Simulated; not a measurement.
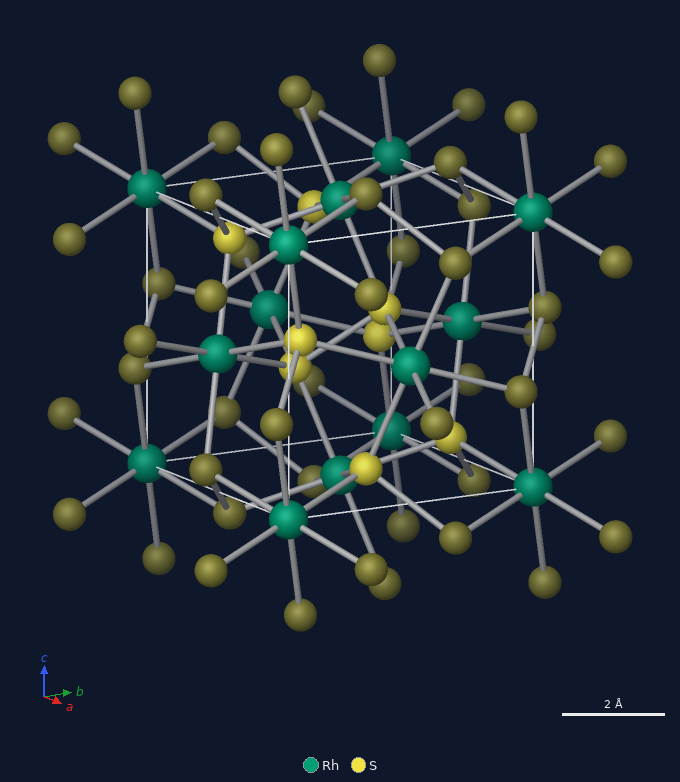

*The structure (ball-and-stick view of the cell of the calculation, seen at an oblique angle; neighbours outside the cell are drawn fainter).*

Near neighbours in the crystal (not all of them lie inside the picture): Rh has 6 S at 2.33 Å; S has 3 Rh at 2.33 Å and 1 S at 2.24 Å.

# Run report: RhS2, field-gradient calculation

System: RhS2 (12 atoms in the cell).
Method: DFT, PBE, plane-wave PAW, default files, scalar-relativistic, frozen cores, no spin polarisation.

The structure derives from an entry of the Crystallography Open Database.

## Output
```
Rh: output.efg is read without spin–orbit coupling, which moves field gradients at and beside such atoms by some per cent and up to a factor of two; PAW files take it under magnetization.noncollinear and magnetization.spin_orbit
Engine: dft, x86_64-unknown-linux-gnu
Pseudopotentials: kind: paw
Pseudopotential: Rh, paw, valence charge 17, recommended cutoff 420 eV (normal), Rh.paw
Pseudopotential: S, paw, valence charge 6, recommended cutoff 420 eV (normal), S.paw
Functional definition: PBE
  parameter kappa = 0.804
  parameter beta = 0.06672455060314922
  exchange = pbe_x(kappa = kappa, mu = beta*pi^2/3)
  correlation = pbe_c(beta = beta)
Crystal: 12 atoms, lattice volume = 172.809 Å³
Basis set: ecut = 420 eV, 3407 PW (Γ), exchange–correlation on 80×80×80 points (8 copies of the dense FFT grid, shifted against one another)
Bands: 70, of which v1, the nominal top of the filled ones, is band 58 counted from 1 (57 counted from 0)
Symmetry: 24 space group operations
Space group: Pa-3 (ITA 205), of the structure as read, at distance tolerance 5.6e-5 Å
k-points: 24 of 216
Non-local potential: Rh, projectors of the file, l = 0: 3, l = 1: 2, l = 2: 2, l = 3: 1
Non-local potential: S, projectors of the file, l = 0: 2, l = 1: 2, l = 2: 2
PAW form: soft (Blöchl's): semilocal exchange-correlation on the pseudo side does not see the compensation charge
PAW one-centre angular grid: Rh, 590 points (default); XC on 64 Gauss nodes
PAW one-centre angular grid: S, 110 points (default); XC on 64 Gauss nodes
Initial density: superposition of atomic densities (neutral atoms: chi_scale 0, normalization atom), corrected by the library's trained network
Initial wavefunctions: pseudopotential atomic-orbital guess
Functional: x = pbe(κ = 0.804, μ = 0.2195149727645171), c = pbe(β = 0.06672455060314922)
SCF iter   1: F=—  HF=-32831.916565 eV  |F-HF|=—  |Δ(HF+E_count)|=         —  Δρ=3.49e-3  dr2=8.13e-3  ethr=1.77e-3  ⟨swp⟩=7.1  Hψ=6652  notcnv=0  defer=7
preconditioner: auto → Kerker (q_TF=auto, 2.553 Å⁻¹)  [metal: Δε(μ)=0.043 eV  Ē_g=8.613 eV  σ=0.050 eV  W_gap=0.21  n_scr=56 (ndim 8)  ℏωp=25.9 eV  f_vac=0.000  D(μ)=8.29/eV (n_scr^D=80)]
SCF iter   2: F=—  HF=-32831.914987 eV  |F-HF|=—  |Δ(HF+E_count)|=   1.58e-3  Δρ=1.73e-3  dr2=2.43e-3  ethr=7.01e-6  ⟨swp⟩=2.0  Hψ=2943  notcnv=0  defer=14
SCF iter   3: F=—  HF=-32831.916081 eV  |F-HF|=—  |Δ(HF+E_count)|=   1.09e-3  Δρ=3.90e-4  dr2=1.48e-4  ethr=2.09e-6  ⟨swp⟩=2.5  Hψ=3089  notcnv=0  defer=14
SCF iter   4: F=—  HF=-32831.916126 eV  |F-HF|=—  |Δ(HF+E_count)|=   4.50e-5  Δρ=1.18e-4  dr2=2.03e-5  ethr=1.27e-7  ⟨swp⟩=2.2  Hψ=2966  notcnv=0  defer=14
SCF iter   5: F=—  HF=-32831.915452 eV  |F-HF|=—  |Δ(HF+E_count)|=   6.74e-4  Δρ=3.64e-5  dr2=1.88e-6  ethr=1.75e-8  ⟨swp⟩=2.2  Hψ=2679  notcnv=0  defer=14
SCF iter   6: F=-32831.915452 eV  HF=-32831.915452 eV  |F-HF|=2.46e-8  |Δ(HF+E_count)|=   2.57e-7  Δρ=6.92e-6  dr2=5.48e-8  ethr=8.62e-11  ⟨swp⟩=10.0  Hψ=12175  notcnv=0
SCF 1 converged in 6 iterations: F = -32831.915452 eV  dr2 = 5.48e-8
  greatest PAW one-centre occupation: 1.000 electrons in one spin orbital (limit 2), on the Rh atom at site 3 (counted from 0), in its partial waves of l = 0
```

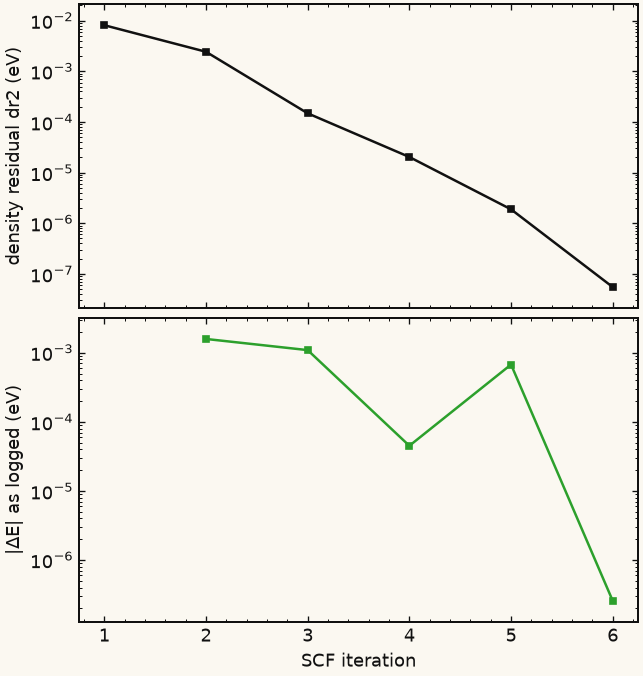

*Convergence of the self-consistent field: density residual dr2 and size of the energy change against the SCF iteration.*

The residual falls at every step.

```
SCF converged after 6 iterations
Free energy (F): -32831.915452 eV
Harris-Foulkes:  -32831.915452 eV  (|F-HF|=2.46e-8)
Internal energy: -32831.846369 eV  (E = F + TS)
E sigma→0 (E₀):  -32831.880910 eV
Entropy (-TS):   -0.069083 eV (-5.757 meV/atom)
Fermi energy:    15.307627 eV
--- Per-component energies (eV) ---
  E_band       = -583.837735
  E_kinetic    = 3180.824432
  E_local      = -9705.722858  (includes V_loc(G=0)·N_el)
  E_nonlocal   = 1648.675656
  E_hartree    = 3625.120769
  E_xc         = -1676.027685
  E_vxc        = -1830.341686  (∫ρ·V_xc dr)
  E_paw        = -19152.290058  (= ΣΔE_a)
  E_vpaw       = -1127.512117  (= ΣTr[D̂ρ^β])
  E_aug_tail   = 0.003493  (compensation charges beyond the density's cutoff)
  E_ewald      = -10752.430117
  E_smearing   = -0.069083  (= −TS)
  E_closure    = 0.000000  (closes the sum)
  Σ components = -32831.915452   (vs F -32831.915452, Δ=0.00e0)
--- Forces (eV/Å), atoms counted from 1 ---
  atom   1  Rh     0.00000000    -0.00000000    -0.00000000
  atom   2  Rh     0.00000000    -0.00000000     0.00000000
  atom   3  Rh     0.00000000     0.00000000     0.00000000
  atom   4  Rh     0.00000000     0.00000000    -0.00000000
  atom   5  S      0.02771319     0.02771319     0.02771319
  atom   6  S     -0.02771319    -0.02771319     0.02771319
  atom   7  S      0.02771319    -0.02771319    -0.02771319
  atom   8  S     -0.02771319     0.02771319    -0.02771319
  atom   9  S     -0.02771319    -0.02771319    -0.02771319
  atom  10  S      0.02771319     0.02771319    -0.02771319
  atom  11  S     -0.02771319     0.02771319     0.02771319
  atom  12  S      0.02771319    -0.02771319     0.02771319
  max |Σ_I F_I| component: 1.73e-17 eV/Å
--- Stress (GPa, compression-positive) ---
       15.968323       0.000000       0.000000
        0.000000      15.968323       0.000000
        0.000000       0.000000      15.968323
  P = ⅓ Tr σ = 15.9683 GPa (159.683 kbar)
--- PAW observables at the nuclei: V_zz in 10²¹ V/m², potentials from the cell's mean, atoms counted from 1 ---
  atom   1  Rh V_zz =    -1.023873   η = 0.0000   by run symmetry: allowed
            electrostatic potential = -7021.084417 V   contact ρ = none
  atom   2  Rh V_zz =    -1.023873   η = 0.0000   by run symmetry: allowed
            electrostatic potential = -7021.084417 V   contact ρ = none
  atom   3  Rh V_zz =    -1.023873   η = 0.0000   by run symmetry: allowed
            electrostatic potential = -7021.084417 V   contact ρ = none
  atom   4  Rh V_zz =    -1.023873   η = 0.0000   by run symmetry: allowed
            electrostatic potential = -7021.084417 V   contact ρ = none
  atom   5  S  V_zz =    +9.639356   η = 0.0000   by run symmetry: allowed   C_q = -16.1757 MHz
            electrostatic potential = -1639.151646 V   contact ρ = none
  atom   6  S  V_zz =    +9.639356   η = 0.0000   by run symmetry: allowed   C_q = -16.1757 MHz
            electrostatic potential = -1639.151646 V   contact ρ = none
  atom   7  S  V_zz =    +9.639356   η = 0.0000   by run symmetry: allowed   C_q = -16.1757 MHz
            electrostatic potential = -1639.151646 V   contact ρ = none
  atom   8  S  V_zz =    +9.639356   η = 0.0000   by run symmetry: allowed   C_q = -16.1757 MHz
            electrostatic potential = -1639.151646 V   contact ρ = none
  atom   9  S  V_zz =    +9.639356   η = 0.0000   by run symmetry: allowed   C_q = -16.1757 MHz
            electrostatic potential = -1639.151646 V   contact ρ = none
  atom  10  S  V_zz =    +9.639356   η = 0.0000   by run symmetry: allowed   C_q = -16.1757 MHz
            electrostatic potential = -1639.151646 V   contact ρ = none
  atom  11  S  V_zz =    +9.639356   η = 0.0000   by run symmetry: allowed   C_q = -16.1757 MHz
            electrostatic potential = -1639.151646 V   contact ρ = none
  atom  12  S  V_zz =    +9.639356   η = 0.0000   by run symmetry: allowed   C_q = -16.1757 MHz
            electrostatic potential = -1639.151646 V   contact ρ = none
--- Band table (eV; the first three rows and the last of 24) ---
  k-point 0: bands = ["-64.4941", "-64.4935", "-64.4935", "-64.4935", "-32.4866", "-32.4866", "-32.4866", "-32.4806", "-32.4806", "-32.4785", "-32.4785", "-32.4785", "-32.3597", "-32.3578", "-32.3578", "-32.3578", "-2.5361", "-0.8413", "-0.8413", "-0.8413", "1.6138", "1.6138", "1.6138", "2.7481", "6.7123", "6.7123", "6.7123", "8.2520", "8.2520", "8.2520", "8.3611", "8.3611", "8.3611", "8.7020", "8.7020", "9.2066", "9.2066", "9.3170", "9.3170", "9.3170", "9.3203", "11.2000", "11.2000", "11.2000", "11.3263", "11.3263", "11.3263", "11.8719", "11.8719", "12.0376", "12.0376", "12.0376", "12.2507", "12.2507", "12.2507", "12.3470", "14.0745", "15.2255", "15.2255", "15.2255", "16.2054", "16.2054", "16.2054", "17.6894", "17.6894", "17.6894", "18.1737", "18.1737", "20.6430", "20.6430"]
  k-point 1: bands = ["-64.4941", "-64.4936", "-64.4935", "-64.4935", "-32.4862", "-32.4862", "-32.4862", "-32.4810", "-32.4805", "-32.4789", "-32.4789", "-32.4787", "-32.3596", "-32.3579", "-32.3578", "-32.3578", "-2.4365", "-0.9618", "-0.8026", "-0.7990", "1.5721", "1.6058", "1.6158", "2.5657", "6.7541", "6.7711", "6.8337", "7.8751", "8.0203", "8.1944", "8.2442", "8.3106", "8.4194", "8.6655", "8.7815", "8.8992", "9.0877", "9.2577", "9.6108", "9.8260", "9.9185", "10.6724", "10.6988", "11.3647", "11.5663", "11.6130", "11.7755", "11.8203", "11.9195", "11.9793", "12.0424", "12.0903", "12.2580", "12.2757", "12.4509", "12.4663", "14.3210", "15.1040", "15.2028", "15.2986", "16.0657", "16.1529", "16.3124", "17.4871", "17.5214", "17.5818", "17.5885", "18.0583", "20.5522", "20.8287"]
  k-point 2: bands = ["-64.4940", "-64.4937", "-64.4935", "-64.4935", "-32.4852", "-32.4852", "-32.4851", "-32.4821", "-32.4801", "-32.4799", "-32.4799", "-32.4791", "-32.3592", "-32.3583", "-32.3579", "-32.3579", "-2.1535", "-1.2964", "-0.7180", "-0.7108", "1.5266", "1.5795", "1.6576", "2.1750", "6.7726", "6.7847", "6.9440", "7.4797", "7.5536", "8.0831", "8.3964", "8.4470", "8.5708", "8.6078", "8.7460", "8.8704", "9.1743", "9.3091", "9.9419", "9.9520", "10.2036", "10.4061", "10.8786", "11.1298", "11.5685", "11.6467", "11.7749", "11.9785", "12.0259", "12.0700", "12.1307", "12.2355", "12.4543", "12.5147", "12.6925", "12.8000", "14.8783", "14.9263", "15.3789", "15.6155", "15.8931", "16.0427", "16.3996", "16.4274", "17.0339", "17.1984", "17.4652", "17.7663", "20.2813", "20.4690"]
  k-point 23: bands = ["-64.4937", "-64.4937", "-64.4937", "-64.4937", "-32.4862", "-32.4862", "-32.4862", "-32.4862", "-32.4781", "-32.4781", "-32.4781", "-32.4781", "-32.3582", "-32.3582", "-32.3582", "-32.3582", "-0.8524", "-0.8524", "-0.8524", "-0.8524", "0.9798", "0.9798", "0.9798", "0.9798", "6.8328", "6.8328", "6.8328", "6.8328", "8.0138", "8.0138", "8.0138", "8.0138", "8.7244", "8.7244", "8.7244", "8.7244", "11.2324", "11.2324", "11.2324", "11.2324", "11.2734", "11.2734", "11.2734", "11.2734", "11.5808", "11.5808", "11.5808", "11.5808", "11.8383", "11.8383", "11.8383", "11.8383", "11.9516", "11.9516", "11.9516", "11.9516", "14.9603", "14.9603", "14.9603", "14.9603", "16.5721", "16.5721", "16.5721", "16.5721", "16.9832", "16.9832", "16.9832", "16.9832", "20.6520", "20.6520"]
--- Löwdin populations: 12 sites ---
  site symbol       q [e]
     0     Rh     16.7118
     1     Rh     16.7118
     2     Rh     16.7118
     3     Rh     16.7118
     4      S      5.9992
     5      S      5.9992
     6      S      5.9992
     7      S      5.9992
     8      S      5.9992
     9      S      5.9992
    10      S      5.9992
    11      S      5.9992
  spilling = 0.009989 (of n_electrons = 116.000000)
```

## File populations.tsv
```
# site	symbol	l	j	q
# orbitals = lowdin
# n_electrons = 116.000000
# spilling = 0.009989
0	Rh	0_4S	-	1.990902
0	Rh	0_5S	-	0.544086
0	Rh	1_4P	-	5.995442
0	Rh	2_4D	-	8.181398
1	Rh	0_4S	-	1.990902
1	Rh	0_5S	-	0.544086
1	Rh	1_4P	-	5.995442
1	Rh	2_4D	-	8.181398
2	Rh	0_4S	-	1.990902
2	Rh	0_5S	-	0.544086
2	Rh	1_4P	-	5.995442
2	Rh	2_4D	-	8.181398
3	Rh	0_4S	-	1.990902
3	Rh	0_5S	-	0.544086
3	Rh	1_4P	-	5.995442
3	Rh	2_4D	-	8.181398
4	S	0_3S	-	1.776294
4	S	1_3P	-	4.222950
5	S	0_3S	-	1.776294
5	S	1_3P	-	4.222950
6	S	0_3S	-	1.776294
6	S	1_3P	-	4.222950
7	S	0_3S	-	1.776294
7	S	1_3P	-	4.222950
8	S	0_3S	-	1.776294
8	S	1_3P	-	4.222950
9	S	0_3S	-	1.776294
9	S	1_3P	-	4.222950
10	S	0_3S	-	1.776294
10	S	1_3P	-	4.222950
11	S	0_3S	-	1.776294
11	S	1_3P	-	4.222950
```

## File rho_z.tsv
```
# z_ang	rho[e/angstrom^3]
# format = dft-planar-average/11
# lattice	5.570000000	0.000000000	0.000000000
# lattice	0.000000000	5.570000000	0.000000000
# lattice	0.000000000	0.000000000	5.570000000
# sites	12
# site	45	0.000000000	0.000000000	0.000000000
# site	45	2.785000000	0.000000000	2.785000000
# site	45	2.785000000	2.785000000	0.000000000
# site	45	0.000000000	2.785000000	2.785000000
# site	16	2.138880000	2.138880000	2.138880000
# site	16	0.646120000	3.431120000	4.923880000
# site	16	4.923880000	0.646120000	3.431120000
# site	16	3.431120000	4.923880000	0.646120000
# site	16	3.431120000	3.431120000	3.431120000
# site	16	4.923880000	2.138880000	0.646120000
# site	16	0.646120000	4.923880000	2.138880000
# site	16	2.138880000	0.646120000	4.923880000
0.000000	1.323001e0
0.139250	1.269107e0
0.278500	1.114151e0
0.417750	8.951552e-1
0.557000	6.767811e-1
0.696250	5.091245e-1
0.835500	4.097031e-1
0.974750	3.621154e-1
1.114000	3.365935e-1
1.253250	3.208101e-1
1.392500	3.151665e-1
1.531750	3.208101e-1
1.671000	3.365935e-1
1.810250	3.621154e-1
1.949500	4.097031e-1
2.088750	5.091245e-1
2.228000	6.767811e-1
2.367250	8.951552e-1
2.506500	1.114151e0
2.645750	1.269107e0
2.785000	1.323001e0
2.924250	1.269107e0
3.063500	1.114151e0
3.202750	8.951552e-1
3.342000	6.767811e-1
3.481250	5.091245e-1
3.620500	4.097031e-1
3.759750	3.621154e-1
3.899000	3.365935e-1
4.038250	3.208101e-1
4.177500	3.151665e-1
4.316750	3.208101e-1
4.456000	3.365935e-1
4.595250	3.621154e-1
4.734500	4.097031e-1
4.873750	5.091245e-1
5.013000	6.767811e-1
5.152250	8.951552e-1
5.291500	1.114151e0
5.430750	1.269107e0
```

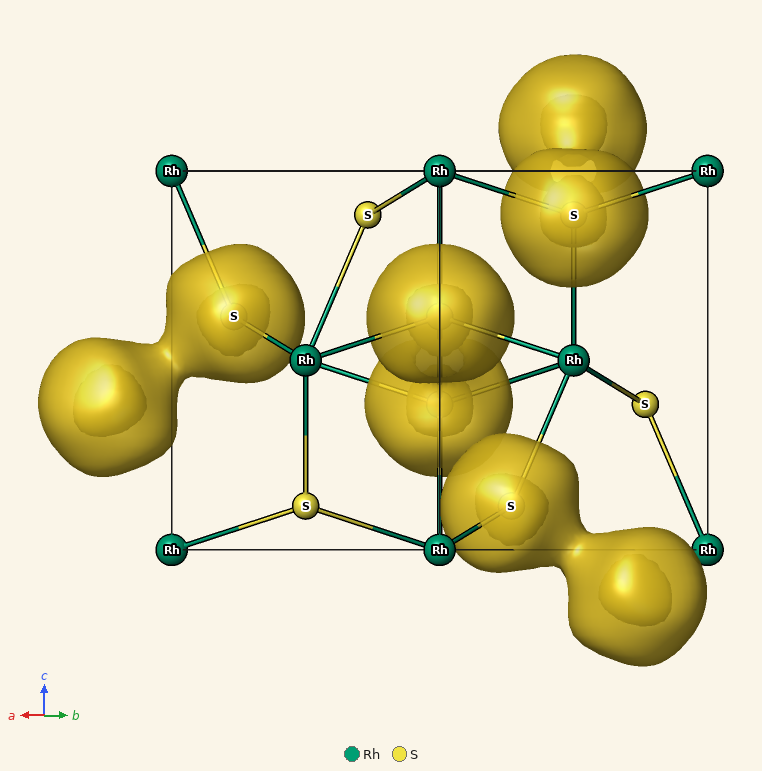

*Isosurface of the electron localisation function at 0.65 (yellow), seen along [110]. Core shells and regions of very low density are left out. Sticks mark near contacts. The outline is the cell set on symmetry axes.*

The ELF exceeds this value in four regions between bonded S–S atoms (shared pairs), counted in one cell of 12 atoms.  Values along the shortest contacts: S–S (2.24 Å): the ELF peaks at about 0.85 between the atoms (a covalent bond). Rh–S (2.33 Å): the ELF is about 0.35 at the midpoint. In a PAW calculation such maps are meaningful between the atoms, not at the nuclei.

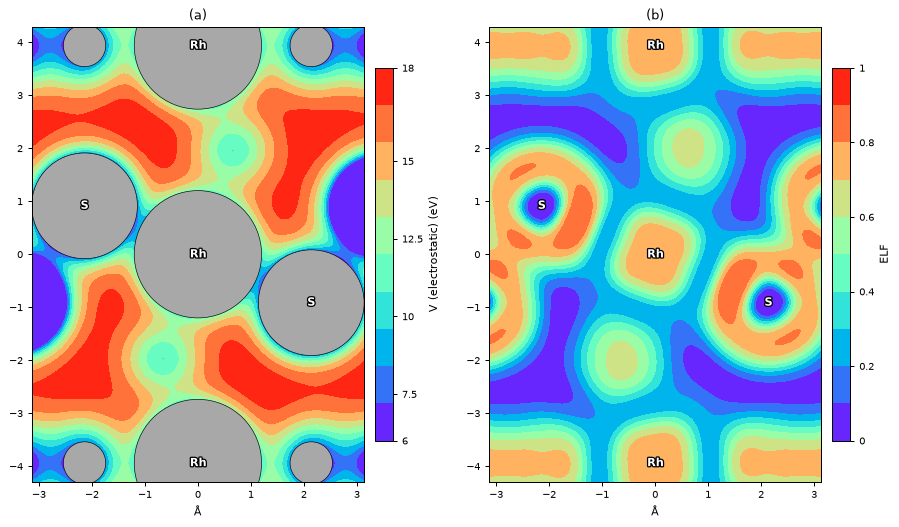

*(a) electrostatic potential energy of an electron; (b) ELF on the (101) plane of the conventional cell. Grey discs, where drawn, cover atomic cores.*

Atoms in the plane: Rh and S. Rh–S (2.33 Å): the ELF is about 0.35 at the midpoint. The strong features right at Rh lie inside the PAW spheres (semicore, d or f shells) and say nothing about bonding. Outside the cores the potential energy rises away from the atoms and is highest about 1.8 Å from the nearest atoms; outside the discs it spans about 11 eV, and its zero is arbitrary.

The run was set up as follows.

## The input
```yaml
crystal:
  lattice:
    - [5.57, 0.0, 0.0]
    - [0.0, 5.57, 0.0]
    - [0.0, 0.0, 5.57]
  atoms:
    - { symbol: Rh, position: [0.0, 0.0, 0.0] }
    - { symbol: Rh, position: [0.5, 0.0, 0.5] }
    - { symbol: Rh, position: [0.5, 0.5, 0.0] }
    - { symbol: Rh, position: [0.0, 0.5, 0.5] }
    - { symbol: S, position: [0.384, 0.384, 0.384] }
    - { symbol: S, position: [0.116, 0.616, 0.884] }
    - { symbol: S, position: [0.884, 0.116, 0.616] }
    - { symbol: S, position: [0.616, 0.884, 0.116] }
    - { symbol: S, position: [0.616, 0.616, 0.616] }
    - { symbol: S, position: [0.884, 0.384, 0.116] }
    - { symbol: S, position: [0.116, 0.884, 0.384] }
    - { symbol: S, position: [0.384, 0.116, 0.884] }
kpoints:
  mp_grid: { grid: [6, 6, 6] }
scf:
  occupations: { method: fermi_dirac, width: 0.05 }
hamiltonian:
  xc: pbe
  pseudopotentials: { kind: paw, frozen_core: stored }
output:
  forces: true
  stress: true
  populations: true
  efg: { quadrupole_moments_barn: { S: -0.0694 } }
  write_density: true
  write_potential: true
  elf: true
  volumetric_format: npy
```

Command:
```bash
dft run input.yaml --threads 1 --pin off --max-ram 3072MiB --backend cpu --events-out ev --progress --plain --runs-dir out
```

## Key numbers

```json
{"quantity": "outcome", "value": "converged"}
{"quantity": "space group (tolerance 0.01 Å)", "value": "Pa-3 (205)"}
{"quantity": "electrons treated", "value": "116"}
{"quantity": "free energy", "value": "−32831.9155 eV"}
{"quantity": "Fermi energy", "value": "15.308 eV"}
{"quantity": "pressure", "value": "15.97 GPa"}
{"quantity": "field gradient V_zz (10²¹ V/m²)", "value": "Rh −1.02, Rh −1.02, Rh −1.02, Rh −1.02, S 9.64, S 9.64, S 9.64, S 9.64 (the first 8 of 12 sites)"}
{"quantity": "largest force (length of the vector), held atoms and coordinates included", "value": "0.048 eV/Å"}
{"quantity": "hardware", "value": "1 thread of Intel Xeon @ 2.50GHz (Skylake/Cascade Lake), 12 GiB of memory available, shared host"}
{"quantity": "wall time", "value": "37 s"}
{"quantity": "peak memory", "value": "0.59 GiB"}
```

## Remarks

The program warns: the field gradients leave out spin–orbit coupling. The cell is under a pressure of 16.0 GPa at this level, so it is not at its equilibrium volume.
